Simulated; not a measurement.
# Run report: W3N4, optical-spectrum calculation

- system: W3N4 (Pm-3m, 7 atoms in the cell)
- method: DFT PBE, scalar-relativistic, plane waves, PAW, no spin polarisation

The structure derives from an entry of the Crystallography Open Database. It belongs to a series of runs on one base structure; here: independent-particle dielectric function. Figures and captions count atoms from 1; the log counts them from 0 in places.

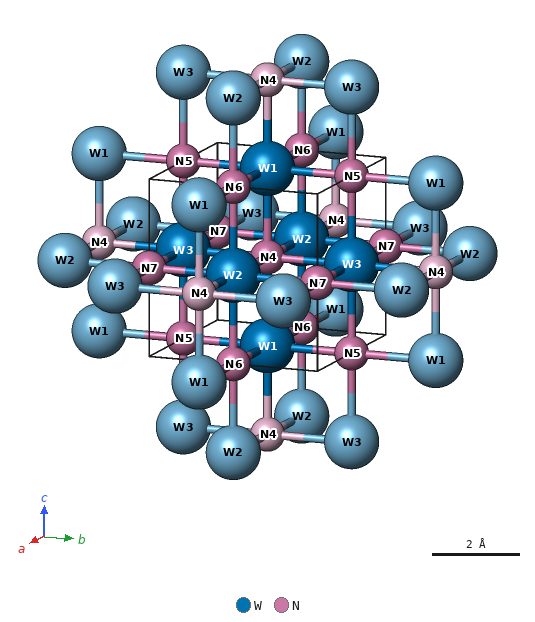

**Figure 1.** The structure (ball-and-stick view of the cell of the calculation, seen slightly off an axis; neighbours outside the cell are drawn fainter; atoms are numbered from 1 in the order of the input). Near neighbours in the crystal (not all of them lie inside the picture): W has 6 N at 2.11 Å; N has 6 W at 2.11 Å; N has 4 W at 2.11 Å.

Input file
```yaml
crystal:
  lattice:
    - [4.2172979724, 0.0, 0.0]
    - [0.0, 4.2172979724, 0.0]
    - [0.0, 0.0, 4.2172979724]
  atoms:
    - { symbol: W, position: [0.5, 0.5, 0.0] }
    - { symbol: W, position: [0.0, 0.5, 0.5] }
    - { symbol: W, position: [0.5, 0.0, 0.5] }
    - { symbol: "N", position: [0.5, 0.5, 0.5] }
    - { symbol: "N", position: [0.5, 0.0, 0.0] }
    - { symbol: "N", position: [0.0, 0.5, 0.0] }
    - { symbol: "N", position: [0.0, 0.0, 0.5] }
basis:
  ecutwfc: 420
kpoints:
  mp_grid: { grid: [8, 8, 8] }
hamiltonian:
  xc: pbe
scf:
  occupations: { method: fermi_dirac, width: 0.15 }
  n_extra_bands: 28
output:
  eigenvalues: true
  optics: { e_range: [0, 14], sigma: 0.1, nscf_kmesh: { grid: [14, 14, 14] } }
checkpoint:
  read: start.run
  write: ck
  compress: false
  write_wavefunctions: false
  write_every: 100000
```

Launch command:
```bash
dft run input.yaml --threads 2 --pin off --max-ram 6144MiB --backend cpu --events-out ev --progress --plain --runs-dir out
```

What the program printed
```
Warning: checkpoint.read: basis.xc_grid differs: saved 2, current 1 (points along each axis for each point of the dense box; where the key is left out runs that use forces, runs that use the stress, dielectric runs by a finite field, finite-displacement phonons, runs of phonons.displacement_patterns under a GGA or a meta-GGA, phonons by method: dfpt, dielectric runs by the response, runs on support functions, runs on PAW files under a meta-GGA or a hybrid on one, runs at kind: all_electron or under a hybrid on a GGA, runs under a text's formulas of a gradient, and runs on PAW files that evaluate rPW86 or Becke's exchange or LYP's correlation can take a finer level, which can go by the root key accuracy; a number is taken as typed: the saved number, typed, holds this deck to the state's level, where the deck is accepted there); the SCF iterates at this deck's level from the saved density; a trajectory continued from that state goes on on another energy surface; basis.xc_grid: 2, typed and accepted, keeps it on the saved one
scf.n_extra_bands = 28 over 31 filled bands (N_el = 62.0): the run solves 59 bands
Engine: dft, x86_64-unknown-linux-gnu
Pseudopotentials: kind: paw
Pseudopotential: W, paw, valence charge 14, recommended cutoff 420 eV (normal), W.paw
Pseudopotential: N, paw, valence charge 5, recommended cutoff 420 eV (normal), N.paw
Functional definition: PBE
  parameter kappa = 0.804
  parameter beta = 0.06672455060314922
  exchange = pbe_x(kappa = kappa, mu = beta*pi^2/3)
  correlation = pbe_c(beta = beta)
Crystal: 7 atoms, lattice volume = 75.007 Å³
Basis set: ecut = 420 eV, 1419 PW (Γ)
Bands: 59, of which v1, the nominal top of the filled ones, is band 31 counted from 1 (30 counted from 0)
Symmetry: 48 space group operations
Space group: Pm-3m (ITA 221), of the structure as read, at distance tolerance 4.2e-5 Å
k-points: 35 of 512
Non-local potential: W, projectors of the file, l = 0: 3, l = 1: 2, l = 2: 2, l = 3: 1
Non-local potential: N, projectors of the file, l = 0: 2, l = 1: 2, l = 2: 1
PAW form: soft (Blöchl's): semilocal exchange-correlation on the pseudo side does not see the compensation charge
PAW one-centre angular grid: W, 590 points (default); XC on 64 Gauss nodes
PAW one-centre angular grid: N, 110 points (default); XC on 64 Gauss nodes
Initial density: read from a saved state, or passed on in memory by an earlier SCF of this step, an earlier step, the calling program or the single point that the run made first
Initial wavefunctions: pseudopotential atomic-orbital guess
Functional: x = pbe(κ = 0.804, μ = 0.2195149727645171), c = pbe(β = 0.06672455060314922)
iter 1 solved again at ethr=5.23e-8 eV; its pass at ethr=3.10e-3 eV (dr2=3.24e-5 eV) is discarded
SCF iter   1: F=—  HF=-32690.930458 eV  |F-HF|=—  |Δ(HF+E_count)|=         —  Δρ=1.79e-5  dr2=1.63e-7  ethr=5.23e-8  ⟨swp⟩=4.0  Hψ=15232  notcnv=0
preconditioner: auto → LDOS  [metal: Δε(μ)=0.002 eV  Ē_g=16.616 eV  σ=0.150 eV  W_gap=0.00  n_scr=26 (ndim 8)  ℏωp=26.4 eV  f_vac=0.021  D(μ)=3.77/eV (n_scr^D=32)  β→1.0]
SCF iter   2: F=—  HF=-32690.930457 eV  |F-HF|=—  |Δ(HF+E_count)|=   9.33e-7  Δρ=6.72e-6  dr2=2.96e-8  ethr=2.62e-10  ⟨swp⟩=2.2  Hψ=2748  notcnv=0
SCF iter   3: F=—  HF=-32690.930457 eV  |F-HF|=—  |Δ(HF+E_count)|=   4.74e-9  Δρ=1.83e-6  dr2=2.27e-9  ethr=4.77e-11  ⟨swp⟩=2.1  Hψ=2458  notcnv=0
SCF iter   4: F=—  HF=-32690.930457 eV  |F-HF|=—  |Δ(HF+E_count)|=  3.89e-10  Δρ=3.33e-7  dr2=7.26e-11  ethr=3.66e-12  ⟨swp⟩=1.8  Hψ=2300  notcnv=0
SCF iter   5: F=-32690.930457 eV  HF=-32690.930457 eV  |F-HF|=2.55e-11  |Δ(HF+E_count)|=  1.46e-11  Δρ=4.55e-8  dr2=1.22e-12  ethr=1.00e-12  ⟨swp⟩=6.7  Hψ=6017  notcnv=0
SCF 1 converged in 5 iterations: F = -32690.930457 eV  dr2 = 1.22e-12
  greatest PAW one-centre occupation: 1.000 electrons in one spin orbital (limit 2), on the W atom at site 2 (counted from 0), in its partial waves of l = 0
```

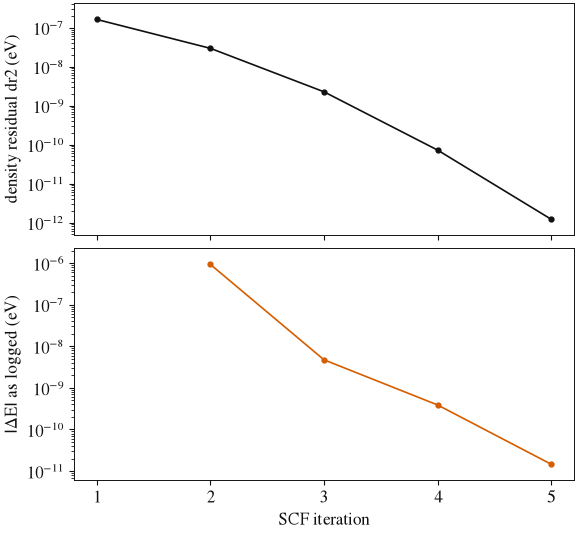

**Figure 2.** Convergence of the self-consistent field: density residual dr2 and size of the energy change against the SCF iteration. The residual falls at every step.

```
NSCF: frozen V_eff on 120 k-points
Optics k sum: 0 of 120 k-points
Optics k sum: 6 of 120 k-points
Optics k sum: 12 of 120 k-points
Optics k sum: 18 of 120 k-points
Optics k sum: 24 of 120 k-points
Optics k sum: 30 of 120 k-points
Optics k sum: 36 of 120 k-points
Optics k sum: 42 of 120 k-points
Optics k sum: 48 of 120 k-points
Optics k sum: 54 of 120 k-points
Optics k sum: 60 of 120 k-points
Optics k sum: 66 of 120 k-points
Optics k sum: 72 of 120 k-points
Optics k sum: 78 of 120 k-points
Optics k sum: 84 of 120 k-points
Optics k sum: 90 of 120 k-points
Optics k sum: 96 of 120 k-points
Optics k sum: 102 of 120 k-points
Optics k sum: 108 of 120 k-points
Optics k sum: 114 of 120 k-points
Optics k sum: 120 of 120 k-points
Optics k sum: 0 of 120 k-points
Optics k sum: 6 of 120 k-points
Optics k sum: 12 of 120 k-points
Optics k sum: 18 of 120 k-points
Optics k sum: 24 of 120 k-points
Optics k sum: 30 of 120 k-points
Optics k sum: 36 of 120 k-points
Optics k sum: 42 of 120 k-points
Optics k sum: 48 of 120 k-points
Optics k sum: 54 of 120 k-points
Optics k sum: 60 of 120 k-points
Optics k sum: 66 of 120 k-points
Optics k sum: 72 of 120 k-points
Optics k sum: 78 of 120 k-points
Optics k sum: 84 of 120 k-points
Optics k sum: 90 of 120 k-points
Optics k sum: 96 of 120 k-points
Optics k sum: 102 of 120 k-points
Optics k sum: 108 of 120 k-points
Optics k sum: 114 of 120 k-points
Optics k sum: 120 of 120 k-points
Optics k sum: 0 of 120 k-points
Optics k sum: 6 of 120 k-points
Optics k sum: 12 of 120 k-points
Optics k sum: 18 of 120 k-points
Optics k sum: 24 of 120 k-points
Optics k sum: 30 of 120 k-points
Optics k sum: 36 of 120 k-points
Optics k sum: 42 of 120 k-points
Optics k sum: 48 of 120 k-points
Optics k sum: 54 of 120 k-points
Optics k sum: 60 of 120 k-points
Optics k sum: 66 of 120 k-points
Optics k sum: 72 of 120 k-points
Optics k sum: 78 of 120 k-points
Optics k sum: 84 of 120 k-points
Optics k sum: 90 of 120 k-points
Optics k sum: 96 of 120 k-points
Optics k sum: 102 of 120 k-points
Optics k sum: 108 of 120 k-points
Optics k sum: 114 of 120 k-points
Optics k sum: 120 of 120 k-points
SCF converged after 5 iterations
Free energy (F): -32690.930457 eV
Harris-Foulkes:  -32690.930457 eV  (|F-HF|=2.55e-11)
Internal energy: -32690.663986 eV  (E = F + TS)
E sigma→0 (E₀):  -32690.797222 eV
Entropy (-TS):   -0.266471 eV (-38.067 meV/atom)
Fermi energy:    18.800462 eV
--- Per-component energies (eV) ---
  E_band       = -297.128835
  E_kinetic    = 1877.829239
  E_local      = -2978.804267  (includes V_loc(G=0)·N_el)
  E_nonlocal   = 181.451627
  E_hartree    = 1047.400795
  E_xc         = -1041.072304
  E_vxc        = -1021.965565  (∫ρ·V_xc dr)
  E_paw        = -26195.653162  (= ΣΔE_a)
  E_vpaw       = -450.441761  (= ΣTr[D̂ρ^β])
  E_aug_tail   = 0.000322  (compensation charges beyond the density's cutoff)
  E_ewald      = -5581.816236
  E_smearing   = -0.266471  (= −TS)
  E_closure    = -0.000000  (closes the sum)
  Σ components = -32690.930457   (vs F -32690.930457, Δ=0.00e0)
--- Band table (eV; the first three rows and the last of 35) ---
  k-point 0: bands = ["-56.9076", "-56.8433", "-56.8433", "-21.5339", "-21.5339", "-21.5339", "-21.0446", "-21.0446", "-21.0446", "-20.9422", "-20.9422", "-20.9422", "-0.6005", "1.7055", "2.7364", "2.7364", "12.3249", "12.3249", "12.3249", "13.4524", "13.4524", "13.4524", "14.6722", "14.6722", "14.6722", "15.4435", "15.4435", "15.4435", "16.7952", "16.7952", "16.7952", "18.0168", "18.0168", "18.0168", "18.5199", "18.5199", "20.1839", "21.4098", "21.4098", "21.4098", "22.4151", "22.4151", "22.4241", "23.8385", "26.7308", "26.7308", "27.1083", "30.1700", "30.1700", "30.1700", "30.8751", "36.7064", "36.7064", "36.7064", "37.5139", "37.5139", "37.5139", "37.5732", "37.5732"]
  k-point 1: bands = ["-56.9055", "-56.8455", "-56.8433", "-21.5238", "-21.5238", "-21.5184", "-21.0480", "-21.0480", "-21.0469", "-20.9651", "-20.9494", "-20.9494", "-0.4867", "1.7974", "2.7403", "2.8503", "11.9036", "12.2436", "12.2436", "13.1961", "13.1961", "13.4976", "13.9450", "14.7091", "14.9858", "14.9858", "15.6199", "15.6199", "16.3570", "16.3702", "16.3702", "17.9035", "18.5796", "18.5845", "18.5845", "19.4796", "20.5711", "21.3058", "21.3058", "21.4110", "22.5522", "22.6226", "22.7622", "23.9658", "26.9715", "27.0897", "27.3296", "30.1624", "30.1624", "30.3848", "31.1275", "35.7880", "35.7880", "36.6866", "37.2895", "37.2895", "37.3170", "37.5782", "38.0473"]
  k-point 2: bands = ["-56.8995", "-56.8515", "-56.8433", "-21.4975", "-21.4975", "-21.4746", "-21.0596", "-21.0596", "-21.0527", "-21.0269", "-20.9653", "-20.9653", "-0.1923", "2.0308", "2.7502", "3.1477", "10.9571", "12.0524", "12.0524", "12.5933", "12.8679", "12.8679", "13.3442", "13.6145", "15.1286", "15.1286", "15.8018", "15.8018", "15.9299", "16.4790", "16.4790", "17.6287", "18.6762", "19.4950", "19.4950", "20.6744", "20.9396", "20.9396", "20.9863", "21.4137", "22.8893", "22.9022", "23.2984", "24.5917", "27.8364", "27.9286", "28.2190", "30.1919", "30.1919", "31.0669", "31.7808", "34.4951", "34.4951", "36.6023", "36.7416", "36.8418", "36.8418", "37.4410", "38.1594"]
  k-point 34: bands = ["-56.8646", "-56.8646", "-56.8646", "-21.9162", "-21.3605", "-21.3605", "-21.3605", "-21.0867", "-21.0867", "-20.8341", "-20.8341", "-20.8341", "2.1129", "4.2262", "4.2262", "4.2262", "8.1467", "8.1467", "8.1467", "10.4724", "11.1878", "11.1878", "11.1878", "11.3133", "11.3133", "11.3133", "16.0819", "16.0819", "19.8747", "19.8747", "19.8747", "20.3961", "20.3961", "20.3961", "21.3426", "21.3426", "21.6433", "24.2131", "24.7006", "24.7006", "24.7006", "26.3667", "26.3667", "26.3667", "27.0958", "27.0958", "27.0958", "31.7170", "31.7170", "31.7170", "31.8291", "31.9578", "31.9578", "32.0897", "32.0897", "32.0897", "35.4648", "35.4648", "35.4648"]
```

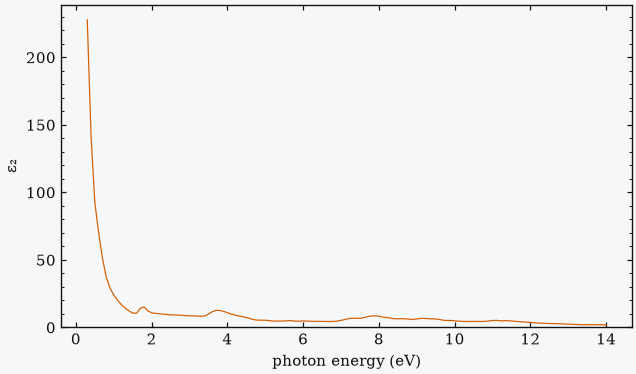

**Figure 3.** Imaginary part of the dielectric function from interband transitions of independent particles (the three axes agree). Its largest value, about 230, is at 0.3 eV.

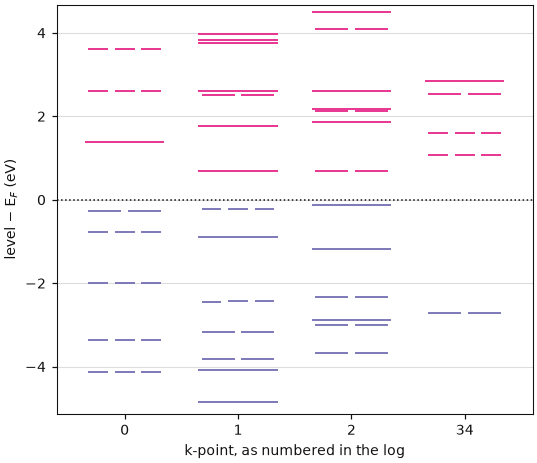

**Figure 4.** Kohn–Sham levels near the Fermi level (dotted) at the few k-points that the log prints; levels within 0.02 eV of each other stand side by side. The system is metallic on the full mesh.

Results in brief

| quantity | value |
| --- | --- |
| outcome | converged |
| space group (tolerance 0.01 Å) | Pm-3m (221) |
| electrons treated | 62 |
| free energy | −32690.9305 eV |
| Fermi energy | 18.800 eV |
| gap on the k-point mesh | none (metallic) |
| hardware | 2 threads of Intel Xeon (Granite Rapids), 192 GiB of memory available, shared host |
| wall time | 1.9 min (CPU time 2.7 min) |
| peak memory | 2.2 GiB |

Remarks

Results for this metal are sensitive to the k-point mesh. The program warns: the optical spectrum is taken on partly filled bands. Spin–orbit coupling is left out, which matters for W.
